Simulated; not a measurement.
# Geometry relaxation, with input and output: C₂₀N (part 1 of 4)

System: C₂₀N (slab, 21 atoms in the cell).
Method: DFT PBE, scalar-relativistic, plane waves, PAW, PAW set soft_1, spin-polarised.

The structure derives from an entry of the Crystallography Open Database. The input holds or restrains some coordinates. Forces given for the steps count only the free coordinates. Figures and captions count atoms from 1; the log counts them from 0 in places.

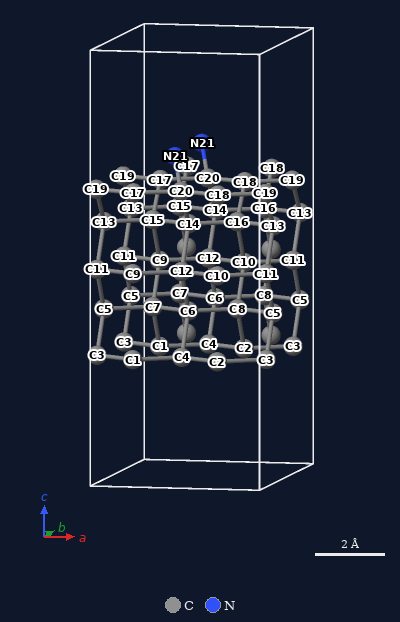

Figure 1. The input geometry (ball-and-stick view of the 1 × 2 repeat of the cell, with the vacuum cut short, seen slightly off an axis; atoms are numbered from 1 in the order of the input). An atom can appear more than once, as a periodic image. Near neighbours in the periodic cell (some may lie outside the picture): C has 3 C at 1.44 to 1.55 Å; C has 4 C at 1.48 to 1.60 Å; C has 3 C at 1.44 to 1.48 Å and 1 N at 1.48 Å; N has 1 C at 1.48 Å.

Key numbers:

| quantity | value |
| --- | --- |
| outcome | converged under the restraints of the input |
| electrons treated | 85 |
| free energy | −5383.8607 eV |
| work function, top face | 6.33 eV |
| work function, bottom face | 5.54 eV |
| Fermi energy | 0.450 eV |
| gap on the k-point mesh | 0.44 eV |
| net moment of the cell | 1.00 μB |
| integrated absolute moment | 4.96 μB |
| final volume | 367.63 Å³ |
| work function (upper face) | 6.33 eV |
| largest force (length of the vector) at the end, held atoms and coordinates included | 6.737 eV/Å |
| hardware | 2 threads of AMD EPYC (Zen 5), 64 GiB of memory available, shared host |
| wall time | 1.9 min (CPU time 3.6 min) |
| peak memory | 1.2 GiB |

Remarks:

Warnings of the run: the exchange-correlation potential is rough where the density is thin.

Input:
```yaml
crystal:
  lattice:
    - [5.0509324483, 0.0, 0.0]
    - [0.0, 3.5715485855, 0.0]
    - [0.0, 0.0, 20.3790411838]
  atoms:
    - { symbol: C, position: [0.25, 0.0, 0.1962800882] }
    - { symbol: C, position: [0.75, 0.0, 0.1962800882] }
    - { symbol: C, position: [0.0, 0.25, 0.1962800882] }
    - { symbol: C, position: [0.5, 0.25, 0.1962800882] }
    - { symbol: C, position: [0.0, 0.5, 0.2582424298] }
    - { symbol: C, position: [0.5, 0.5, 0.2582424298] }
    - { symbol: C, position: [0.25, 0.75, 0.2582424298] }
    - { symbol: C, position: [0.75, 0.75, 0.2582424298] }
    - { symbol: C, position: [0.25, 0.0024640196, 0.3199149154] }
    - { symbol: C, position: [0.75, 0.0024640196, 0.3199149154] }
    - { symbol: C, position: [0.0, 0.2475359804, 0.3199149154] }
    - { symbol: C, position: [0.5, 0.2475359804, 0.3199149154] }
    - { symbol: C, position: [0.0, 0.5097084332, 0.3835991953] }
    - { symbol: C, position: [0.5, 0.5097084332, 0.3835991953] }
    - { symbol: C, position: [0.25, 0.7402915668, 0.3835991953] }
    - { symbol: C, position: [0.75, 0.7402915668, 0.3835991953] }
    - { symbol: C, position: [0.25, 0.029493191, 0.4356947466] }
    - { symbol: C, position: [0.75, 0.029493191, 0.4356947466] }
    - { symbol: C, position: [0.0, 0.220506809, 0.4356947466] }
    - { symbol: C, position: [0.5, 0.220506809, 0.4356947466] }
    - { symbol: "N", position: [0.4166666667, 0.529493191, 0.4795478132], spin: 3.0 }
basis:
  ecutwfc: 420
kpoints:
  mp_grid: { grid: [5, 8, 1] }
hamiltonian:
  xc: pbe
  pseudopotentials: { kind: paw, paw: { folder: soft_1 } }
scf:
  occupations: { method: gaussian, width: 0.05 }
output:
  forces: true
  eigenvalues: true
  populations: true
  write_density: true
  write_potential: true
  elf: true
  volumetric_format: npy
magnetization:
  spin_polarized: true
relax:
  adjacent_minimum: "off"
  f_tol: 0.025
  max_steps: 16
  constraints:
    - { sites: [0, 1, 2, 3, 4, 5, 6, 7, 8, 9, 10, 11, 12, 13, 14, 15, 16, 17, 18, 19] }
    - { sites: [20], fix: xy }
efield:
  axis: 3
  dipole_correction: true
  ramp_width: 0.04
```

Launch command:
```bash
dft run input.yaml --threads 2 --pin off --max-ram 6144MiB --backend cpu --events-out ev --progress --plain --runs-dir out
```

Log:
```
Engine: dft, x86_64-unknown-linux-gnu
Pseudopotentials: kind: paw
Pseudopotential: C, paw, valence charge 4, recommended cutoff 420 eV (normal), [file]
Pseudopotential: N, paw, valence charge 5, recommended cutoff 420 eV (normal), [file]
Functional definition: PBE
  parameter kappa = 0.804
  parameter beta = 0.06672455060314922
  exchange = pbe_x(kappa = kappa, mu = beta*pi^2/3)
  correlation = pbe_c(beta = beta)
Crystal: 21 atoms, lattice volume = 367.631 Å³
Basis set: ecut = 420 eV, 7175 PW (Γ), exchange–correlation on 72×48×288 points (8 copies of the dense FFT grid, shifted against one another)
Bands: 65, of which v1, the nominal top of the filled ones, is band 43 counted from 1 (42 counted from 0)
Symmetry: 1 space group operations
k-points: 21 of 40 (time reversal used)
Non-local potential: C, projectors of the file, l = 0: 2, l = 1: 2, l = 2: 1
Non-local potential: N, projectors of the file, l = 0: 2, l = 1: 2, l = 2: 1
PAW form: soft (Blöchl's): semilocal exchange-correlation on the pseudo side does not see the compensation charge
PAW one-centre angular grid: C, 110 points (default); XC on 64 Gauss nodes
PAW one-centre angular grid: N, 110 points (default); XC on 64 Gauss nodes
Initial density: superposition of atomic densities (neutral atoms: chi_scale 0, normalization atom)
Starting moments: Σ|m| = 3 μB on 1 of 21 sites
Initial wavefunctions: pseudopotential atomic-orbital guess
Functional: x = pbe(κ = 0.804, μ = 0.2195149727645171), c = pbe(β = 0.06672455060314922)
SCF iter   1: F=—  HF=-5387.861815 eV  |F-HF|=—  |Δ(HF+E_count)|=         —  Δρ=4.21e-2 (↑4.21e-2 ↓4.13e-2)  dr2=1.84e1  dr2_m=9.12e-1  M=1.475 μB ∫|m|=2.099 μB  β_m=0.30  ethr=3.10e-3  p=0.000 e·Å  D=6.12e-7 V/Å  ΔV_dip=-0.00 eV  dr2_dipole=3.75e-1  V_vac-E_F(+/−)=8.20/8.20 eV  ⟨swp⟩=8.6  Hψ=16303  notcnv=0  defer=387
efield: sawtooth ramp at fractional position 0.8179 (placed from the atoms, in the widest stretch of the axis that holds none; the zero of the levels goes with the place), width 0.0400; the density the first Hamiltonian is built on has a dipole p = 0.000 e·Å; the dipole correction subtracts the counter field D = 6.12e-7 V/Å, which shifts the + side's vacuum level by -0.00 eV against the − side's; the planar-averaged density in the ramp window peaks in size at 1.1e-6 e/Å³
preconditioner: auto → LDOS  [metal: Δε(μ)=0.007 eV  Ē_g=15.766 eV  σ=0.050 eV  W_gap=0.07  n_scr=48 (ndim 8)  ℏωp=17.9 eV  f_vac=0.577  D(μ)=5.06/eV (n_scr^D=24)]
spin=Collinear: LDOS preconditioning applied to the charge; magnetization (m = ρ↑ − ρ↓) channel mixes plain (no charge-response kernel on spin).
SCF iter   2: F=—  HF=-5384.587340 eV  |F-HF|=—  |Δ(HF+E_count)|=    3.27e0  Δρ=2.84e-2 (↑2.84e-2 ↓2.82e-2)  dr2=7.77e0  dr2_m=5.76e-1  M=1.355 μB ∫|m|=2.110 μB  β_m=0.30  ethr=3.10e-3  p=0.012 e·Å  D=5.82e-3 V/Å  ΔV_dip=-0.12 eV  dr2_dipole=6.38e-2  V_vac-E_F(+/−)=7.47/7.59 eV  ⟨swp⟩=3.0  Hψ=5143  notcnv=0  defer=710  κ⁻¹=1.0e0(r=1)
SCF iter   3: F=—  HF=-5382.494454 eV  |F-HF|=—  |Δ(HF+E_count)|=    2.09e0  Δρ=1.27e-2 (↑1.19e-2 ↓1.27e-2)  dr2=8.34e-1  dr2_m=4.03e-1  M=1.268 μB ∫|m|=2.041 μB  β_m=0.30  ethr=3.10e-3  p=0.037 e·Å  D=1.84e-2 V/Å  ΔV_dip=-0.38 eV  dr2_dipole=1.38e-1  V_vac-E_F(+/−)=6.14/6.52 eV  ⟨swp⟩=3.4  Hψ=4351  notcnv=0  defer=713  κ⁻¹=3.3e-3(r=2)
SCF iter   4: F=—  HF=-5382.648643 eV  |F-HF|=—  |Δ(HF+E_count)|=   1.54e-1  Δρ=9.60e-3 (↑8.86e-3 ↓9.60e-3)  dr2=2.01e-1  dr2_m=2.58e-1  M=1.130 μB ∫|m|=2.090 μB  β_m=0.30  ethr=9.82e-4  p=0.043 e·Å  D=2.11e-2 V/Å  ΔV_dip=-0.43 eV  dr2_dipole=3.18e-2  V_vac-E_F(+/−)=5.99/6.42 eV  ⟨swp⟩=3.1  Hψ=4876  notcnv=0  defer=721  κ⁻¹=2.1e-3(r=3)
SCF iter   5: F=—  HF=-5382.740087 eV  |F-HF|=—  |Δ(HF+E_count)|=   9.14e-2  Δρ=7.67e-3 (↑6.86e-3 ↓7.67e-3)  dr2=5.02e-2  dr2_m=1.74e-1  M=1.051 μB ∫|m|=2.141 μB  β_m=0.30  ethr=2.36e-4  p=0.041 e·Å  D=2.04e-2 V/Å  ΔV_dip=-0.41 eV  dr2_dipole=1.78e-2  V_vac-E_F(+/−)=5.79/6.21 eV  ⟨swp⟩=3.2  Hψ=4022  notcnv=0  defer=721  κ⁻¹=4.7e-4(r=4)
SCF iter   6: F=—  HF=-5382.802611 eV  |F-HF|=—  |Δ(HF+E_count)|=   6.25e-2  Δρ=5.93e-3 (↑5.54e-3 ↓5.93e-3)  dr2=6.93e-3  dr2_m=1.10e-1  M=1.034 μB ∫|m|=2.231 μB  β_m=0.30  ethr=5.90e-5  p=0.029 e·Å  D=1.41e-2 V/Å  ΔV_dip=-0.29 eV  dr2_dipole=1.66e-3  V_vac-E_F(+/−)=5.83/6.11 eV  ⟨swp⟩=3.1  Hψ=4511  notcnv=0  defer=721  κ⁻¹=1.4e-4(r=5)
SCF iter   7: F=—  HF=-5382.842623 eV  |F-HF|=—  |Δ(HF+E_count)|=   4.00e-2  Δρ=4.94e-3 (↑4.66e-3 ↓4.94e-3)  dr2=4.86e-3  dr2_m=7.71e-2  M=1.017 μB ∫|m|=2.335 μB  β_m=0.30  ethr=8.16e-6  p=0.025 e·Å  D=1.22e-2 V/Å  ΔV_dip=-0.25 eV  dr2_dipole=1.52e-3  V_vac-E_F(+/−)=5.83/6.08 eV  ⟨swp⟩=2.1  Hψ=4277  notcnv=0  defer=723  κ⁻¹=6.9e-5(r=6)
SCF iter   8: F=—  HF=-5382.873627 eV  |F-HF|=—  |Δ(HF+E_count)|=   3.10e-2  Δρ=4.21e-3 (↑4.17e-3 ↓4.21e-3)  dr2=1.07e-3  dr2_m=5.89e-2  M=1.008 μB ∫|m|=2.467 μB  β_m=1.20  ethr=5.72e-6  p=0.019 e·Å  D=9.15e-3 V/Å  ΔV_dip=-0.19 eV  dr2_dipole=2.70e-4  V_vac-E_F(+/−)=5.87/6.06 eV  ⟨swp⟩=2.1  Hψ=4061  notcnv=0  defer=723
Mixer restart at iter 8: flushing history
spin-set hold released at iteration 8 (site moments contracting): the magnetisation degrees of freedom join the quasi-Newton model from the next iteration; the mixer history was flushed
SCF iter   9: F=—  HF=-5382.972489 eV  |F-HF|=—  |Δ(HF+E_count)|=   9.89e-2  Δρ=3.85e-3 (↑3.73e-3 ↓3.85e-3)  dr2=2.73e-2  dr2_m=4.70e-2  M=0.995 μB ∫|m|=3.033 μB  β_m=0.58  ethr=1.26e-6  p=0.017 e·Å  D=8.49e-3 V/Å  ΔV_dip=-0.17 eV  dr2_dipole=1.11e-2  V_vac-E_F(+/−)=5.90/6.07 eV  ⟨swp⟩=4.2  Hψ=6615  notcnv=0  defer=723
density mixer auto → msr1: a metal under ldos (density of states about μ 0.86 of a free-electron gas's, 48 screened modes)
SCF iter  10: F=—  HF=-5383.011926 eV  |F-HF|=—  |Δ(HF+E_count)|=   3.94e-2  Δρ=3.91e-3 (↑3.77e-3 ↓3.91e-3)  dr2=1.44e-2  dr2_m=4.93e-2  M=1.000 μB ∫|m|=3.221 μB  β_m=0.79  ethr=1.26e-6  p=0.011 e·Å  D=5.29e-3 V/Å  ΔV_dip=-0.11 eV  dr2_dipole=6.74e-3  V_vac-E_F(+/−)=5.92/6.03 eV  ⟨swp⟩=3.5  Hψ=5469  notcnv=0  defer=725
SCF iter  11: F=—  HF=-5383.146729 eV  |F-HF|=—  |Δ(HF+E_count)|=   1.35e-1  Δρ=2.98e-3 (↑2.87e-3 ↓2.98e-3)  dr2=2.23e-2  dr2_m=2.82e-2  M=1.000 μB ∫|m|=3.840 μB  β_m=0.64  ethr=1.26e-6  p=-0.003 e·Å  D=-1.31e-3 V/Å  ΔV_dip=0.03 eV  dr2_dipole=1.00e-2  V_vac-E_F(+/−)=5.93/5.90 eV  ⟨swp⟩=4.5  Hψ=7438  notcnv=0  defer=733
SCF iter  12: F=—  HF=-5383.224888 eV  |F-HF|=—  |Δ(HF+E_count)|=   7.82e-2  Δρ=8.50e-4 (↑6.93e-4 ↓8.50e-4)  dr2=8.81e-3  dr2_m=1.77e-3  M=1.000 μB ∫|m|=4.468 μB  β_m=0.87  ethr=1.26e-6  p=-0.030 e·Å  D=-1.47e-2 V/Å  ΔV_dip=0.30 eV  dr2_dipole=3.65e-3  V_vac-E_F(+/−)=5.93/5.63 eV  ⟨swp⟩=4.8  Hψ=8166  notcnv=0  defer=752
SCF iter  13: F=—  HF=-5383.226978 eV  |F-HF|=—  |Δ(HF+E_count)|=   2.09e-3  Δρ=6.06e-4 (↑6.06e-4 ↓4.44e-4)  dr2=4.07e-3  dr2_m=4.16e-4  M=1.000 μB ∫|m|=4.484 μB  β_m=0.74  ethr=1.26e-6  p=-0.040 e·Å  D=-1.96e-2 V/Å  ΔV_dip=0.40 eV  dr2_dipole=2.08e-5  V_vac-E_F(+/−)=5.94/5.54 eV  ⟨swp⟩=3.4  Hψ=5444  notcnv=0  defer=752
SCF iter  14: F=—  HF=-5383.226346 eV  |F-HF|=—  |Δ(HF+E_count)|=   6.32e-4  Δρ=3.29e-4 (↑3.29e-4 ↓3.26e-4)  dr2=1.54e-4  dr2_m=3.45e-4  M=1.000 μB ∫|m|=4.575 μB  β_m=0.86  ethr=1.26e-6  p=-0.042 e·Å  D=-2.06e-2 V/Å  ΔV_dip=0.42 eV  dr2_dipole=2.55e-5  V_vac-E_F(+/−)=5.95/5.53 eV  ⟨swp⟩=3.6  Hψ=4958  notcnv=0  defer=752
SCF iter  15: F=—  HF=-5383.227089 eV  |F-HF|=—  |Δ(HF+E_count)|=   7.43e-4  Δρ=1.65e-4 (↑1.65e-4 ↓1.49e-4)  dr2=1.10e-4  dr2_m=7.50e-5  M=1.000 μB ∫|m|=4.541 μB  β_m=0.93  ethr=1.81e-7  p=-0.041 e·Å  D=-2.01e-2 V/Å  ΔV_dip=0.41 eV  dr2_dipole=2.04e-5  V_vac-E_F(+/−)=5.95/5.54 eV  ⟨swp⟩=3.1  Hψ=5370  notcnv=0  defer=752
SCF iter  16: F=—  HF=-5383.227242 eV  |F-HF|=—  |Δ(HF+E_count)|=   1.53e-4  Δρ=1.10e-4 (↑1.10e-4 ↓1.10e-4)  dr2=1.01e-4  dr2_m=3.24e-5  M=1.000 μB ∫|m|=4.560 μB  β_m=0.96  ethr=1.30e-7  p=-0.040 e·Å  D=-1.98e-2 V/Å  ΔV_dip=0.40 eV  dr2_dipole=8.41e-6  V_vac-E_F(+/−)=5.94/5.54 eV  ⟨swp⟩=2.7  Hψ=3862  notcnv=0  defer=752
SCF iter  17: F=—  HF=-5383.227282 eV  |F-HF|=—  |Δ(HF+E_count)|=   3.99e-5  Δρ=1.01e-4 (↑1.01e-4 ↓8.18e-5)  dr2=3.45e-5  dr2_m=2.25e-5  M=1.000 μB ∫|m|=4.591 μB  β_m=0.87  ethr=1.19e-7  p=-0.041 e·Å  D=-2.01e-2 V/Å  ΔV_dip=0.41 eV  dr2_dipole=1.38e-8  V_vac-E_F(+/−)=5.94/5.53 eV  ⟨swp⟩=3.7  Hψ=4884  notcnv=0  defer=752
SCF iter  18: F=—  HF=-5383.227331 eV  |F-HF|=—  |Δ(HF+E_count)|=   4.83e-5  Δρ=3.12e-5 (↑2.32e-5 ↓3.12e-5)  dr2=4.54e-6  dr2_m=1.80e-6  M=1.000 μB ∫|m|=4.590 μB  β_m=0.78  ethr=1.84e-8  p=-0.040 e·Å  D=-1.97e-2 V/Å  ΔV_dip=0.40 eV  dr2_dipole=1.27e-7  V_vac-E_F(+/−)=5.94/5.54 eV  ⟨swp⟩=39.0  Hψ=44921  notcnv=0
SCF iter  19: F=-5383.227334 eV  HF=-5383.227334 eV  |F-HF|=3.07e-8  |Δ(HF+E_count)|=   3.45e-6  Δρ=9.71e-6 (↑8.14e-6 ↓9.71e-6)  dr2=4.11e-7  dr2_m=2.18e-7  M=1.000 μB ∫|m|=4.591 μB  ethr=5.34e-9  p=-0.040 e·Å  D=-1.96e-2 V/Å  ΔV_dip=0.40 eV  dr2_dipole=3.68e-9  V_vac-E_F(+/−)=5.94/5.54 eV  ⟨swp⟩=18.0  Hψ=26823  notcnv=0
SCF 1 converged in 19 iterations: F = -5383.227334 eV  dr2 = 4.11e-7
  greatest PAW one-centre occupation: 0.847 electrons in one spin orbital (limit 2), on the N atom at site 20 (counted from 0), in its partial waves of l = 0
relax step   1: F+E_penalty+E_count = -5383.22733408 eV  Δ(F+E_penalty+E_count) = +0.000e0 eV  max|allowed force component| = 4.388e0 eV/Å  Δτ_max = 0.0000 Å  (19 SCF iters, dr2 threshold 1.56e-5 eV, accepted)
Initial density: handed on by an earlier stage of this run
Starting moments: Σ|m| = 3 μB on 1 of 21 sites; this step starts from the density that it was given
Initial wavefunctions: those handed on with the density
iter 1 solved again at ethr=2.88e-4 eV; its pass at ethr=3.10e-3 eV (dr2=2.45e-1 eV) is discarded
```
